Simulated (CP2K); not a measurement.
**PM6 run of C2H4F2 (SMILES CC(F)F)**

Aim: the vertical ionisation energy of C2H4F2 at PM6, from 2 runs. 

The results are computed with CP2K 2026.2.

1 further run of the same task is left out (set aside as unsound or not needed).

**What was measured.**

From NIST CCCBDB, for the gas: dipole moment 2.27 D.

The results are compared with them further down.

## 1. The system as given

The species is C2H4F2 (8 atoms), meant as a singlet with charge 0. As SMILES, `CC(F)F`. The coordinates come from a PBE0-D4/def2-TZVP relaxation.

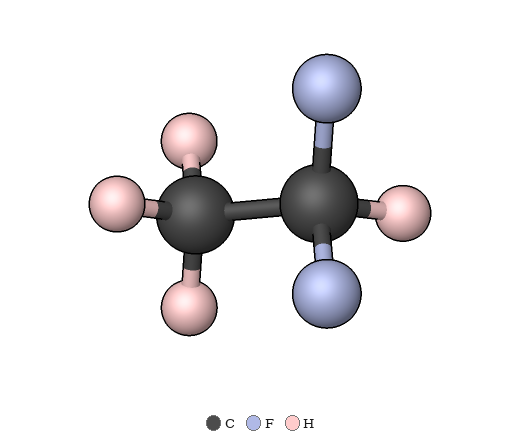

Viewed from a chosen angle; carbon dark grey, fluorine light blue, hydrogen pink.

## 2. A single-point energy at PM6

File molecule.xyz:

```xyz
8

C      0.003300     0.777600     0.023300
C     -0.052000    -0.718200    -0.008200
F      0.925500    -1.243400     0.779100
F      0.168200    -1.172100    -1.271900
H      0.981400     1.111900    -0.325400
H     -0.157200     1.132800     1.041800
H     -0.771000     1.190600    -0.624000
H     -1.006100    -1.136400     0.329500
```

File molecule.inp:

```
&GLOBAL
    PROJECT_NAME molecule
    RUN_TYPE ENERGY
    PRINT_LEVEL MEDIUM
&END GLOBAL

&FORCE_EVAL
    METHOD QUICKSTEP
    &DFT
        &QS
            METHOD PM6
            EPS_DEFAULT 1.0E-10
            &SE
                &COULOMB
                    CUTOFF [angstrom] 50
                    RC_RANGE [angstrom] 0
                &END COULOMB
                &EXCHANGE
                    CUTOFF [angstrom] 50
                    RC_RANGE [angstrom] 0
                &END EXCHANGE
            &END SE
        &END QS
        &POISSON
            PERIODIC NONE
            POISSON_SOLVER ANALYTIC
        &END POISSON
        &SCF
            SCF_GUESS ATOMIC
            EPS_SCF 1.0E-07
            MAX_SCF 80
            ADDED_MOS 4
            &DIAGONALIZATION
                ALGORITHM STANDARD
            &END DIAGONALIZATION
            &MIXING
                METHOD DIRECT_P_MIXING
                ALPHA 0.4
            &END MIXING
        &END SCF
        &PRINT
            &MOMENTS
                PERIODIC F
                REFERENCE COM
                MAX_MOMENT 1
            &END MOMENTS
            &MO ON
                ENERGIES T
                OCCUPATION_NUMBERS T
                NDIGITS 6
                &EACH
                    QS_SCF 0
                &END EACH
                ADD_LAST NUMERIC
            &END MO
            &HIRSHFELD OFF
            &END HIRSHFELD
        &END PRINT
    &END DFT
    &SUBSYS
        &CELL
            ABC 10 10.4 10.3
            PERIODIC NONE
        &END CELL
        &TOPOLOGY
            COORD_FILE_NAME molecule.xyz
            COORD_FILE_FORMAT XYZ
            &CENTER_COORDINATES
            &END CENTER_COORDINATES
        &END TOPOLOGY
    &END SUBSYS
&END FORCE_EVAL
```

Run with:

```bash
OMP_NUM_THREADS=1 cp2k.psmp molecule.inp > molecule.out
```

The log of the run:

```text
CP2K| version string:                                       CP2K version 2026.2
[...]
 GLOBAL| Method name                                                        CP2K
[...]
 GLOBAL| Run type                                                         ENERGY
[...]
                             - Atoms:                                          8
[...]
                             - Spherical basis functions:                     20
[...]
 Number of electrons:                                                         26
[...]
     1 P_Mix/Diag. 0.40E+00    0.0     0.75612925       -40.5095402263 -4.05E+01
[...]
    20 DIIS/Diag.  0.18E-06    0.0     0.00000009       -45.6496514189 -2.49E-13
  *** SCF run converged in    20 steps ***
  Core-core repulsion energy [eV]:                           1793.85971476848044
  Core Hamiltonian energy [eV]:                             -2063.00393720093189
  Two-electron integral energy [eV]:                        -1946.09193049255214
  Electronic energy [eV]:                                   -3036.04990244720784
  Total energy [eV]:                                        -1242.19018767872740
  Atomic reference energy [eV]:                              1237.20286362132879
  Heat of formation [kcal/mol]:                              -115.01043409107581
[...]
 SE_DIPOLE| Moment [Debye]          1.42422762      -1.58019606      -0.58136154
 SE_DIPOLE| Derivative [a.u.]       0.00000000       0.00000000       0.00000000
 ENERGY| Total FORCE_EVAL ( QS ) energy [hartree]            -45.649651418938575
[...]
```

It took 0.26 s on 1 thread of Arm Neoverse V1, shared host.

## 3. The doublet cation at the same level

molecule.xyz is that of step 2.

File run.inp:

```
&GLOBAL
   PROJECT run
   RUN_TYPE ENERGY
   PRINT_LEVEL MEDIUM
&END GLOBAL
&FORCE_EVAL
   METHOD QS
   &DFT
      CHARGE 1
      MULTIPLICITY 2
      UKS T
      &QS
         METHOD PM6
         EPS_DEFAULT 1.0E-10
         &SE
            &COULOMB
               CUTOFF [angstrom] 50
               RC_RANGE [angstrom] 0
            &END COULOMB
            &EXCHANGE
               CUTOFF [angstrom] 50
               RC_RANGE [angstrom] 0
            &END EXCHANGE
         &END SE
      &END QS
      &POISSON
         PERIODIC NONE
         POISSON_SOLVER ANALYTIC
      &END POISSON
      &SCF
         SCF_GUESS ATOMIC
         EPS_SCF 1.0E-07
         MAX_SCF 80
         ADDED_MOS 4
         &DIAGONALIZATION
            ALGORITHM STANDARD
         &END DIAGONALIZATION
         &MIXING
            METHOD DIRECT_P_MIXING
            ALPHA 0.4
         &END MIXING
      &END SCF
      &PRINT
         &MOMENTS
            PERIODIC F
            REFERENCE COM
            MAX_MOMENT 1
         &END MOMENTS
         &MO ON
            ENERGIES T
            OCCUPATION_NUMBERS T
            NDIGITS 6
            &EACH
               QS_SCF 0
            &END EACH
            ADD_LAST NUMERIC
         &END MO
         &HIRSHFELD OFF
         &END HIRSHFELD
      &END PRINT
   &END DFT
   &SUBSYS
      &CELL
         ABC 10 10.4 10.3
         PERIODIC NONE
      &END CELL
      &TOPOLOGY
         COORD_FILE_NAME molecule.xyz
         COORD_FILE_FORMAT XYZ
         &CENTER_COORDINATES
         &END CENTER_COORDINATES
      &END TOPOLOGY
   &END SUBSYS
&END FORCE_EVAL
```

Run with:

```bash
OMP_NUM_THREADS=1 cp2k.psmp run.inp > run.out
```

The log of the run:

```text
CP2K| version string:                                       CP2K version 2026.2
[...]
 GLOBAL| Method name                                                        CP2K
[...]
 GLOBAL| Run type                                                         ENERGY
[...]
                             - Atoms:                                          8
[...]
                             - Spherical basis functions:                     20
[...]
 Number of electrons:                                                         13
[...]
     1 P_Mix/Diag. 0.40E+00    0.0     0.36097610       -39.9116029712 -3.99E+01
[...]
    39 DIIS/Diag.  0.59E-07    0.0     0.00000010       -45.1847988867 -1.92E-13
  *** SCF run converged in    39 steps ***
  Core-core repulsion energy [eV]:                           1793.85971476848044
  Core Hamiltonian energy [eV]:                             -2012.60253527373357
  Two-electron integral energy [eV]:                        -2021.59617296491183
  Electronic energy [eV]:                                   -3023.40062175618959
  Total energy [eV]:                                        -1229.54090698770892
  Atomic reference energy [eV]:                              1237.20286362132879
  Heat of formation [kcal/mol]:                               176.68893143455696
[...]
 SE_DIPOLE| Moment [Debye]          2.64058645      -2.91212592      -1.07705562
 SE_DIPOLE| Derivative [a.u.]       0.00000000       0.00000000       0.00000000
 ENERGY| Total FORCE_EVAL ( QS ) energy [hartree]            -45.184798886715349
[...]
```

It took 0.34 s on 1 thread of Arm Neoverse V1, shared host.

## 4. Results

At PM6:

| quantity | value |
| --- | --- |
| singlet C2H4F2: total energy | -45.64965 Eh |
| singlet C2H4F2: dipole moment | 2.21 D |
| singlet C2H4F2: HOMO energy | -12.92 eV |
| singlet C2H4F2: LUMO energy | 2.66 eV |
| singlet C2H4F2: HOMO–LUMO gap | 15.58 eV |
| singlet C2H4F2: heat of formation | -115.0 kcal/mol |
| doublet cation: total energy | -45.18480 Eh |
| doublet cation: HOMO energy (highest over α and β) | -20.31 eV |
| doublet cation: LUMO energy (lowest over α and β) | -12.36 eV |
| doublet cation: heat of formation | 176.7 kcal/mol |
| vertical ionisation energy (to the doublet cation) | 12.649 eV |

Removing an electron at fixed nuclei costs 12.65 eV (292 kcal/mol). The measured dipole moment is 2.27 D (NIST CCCBDB); the computed value is 0.06 D (2.8 %) too low.
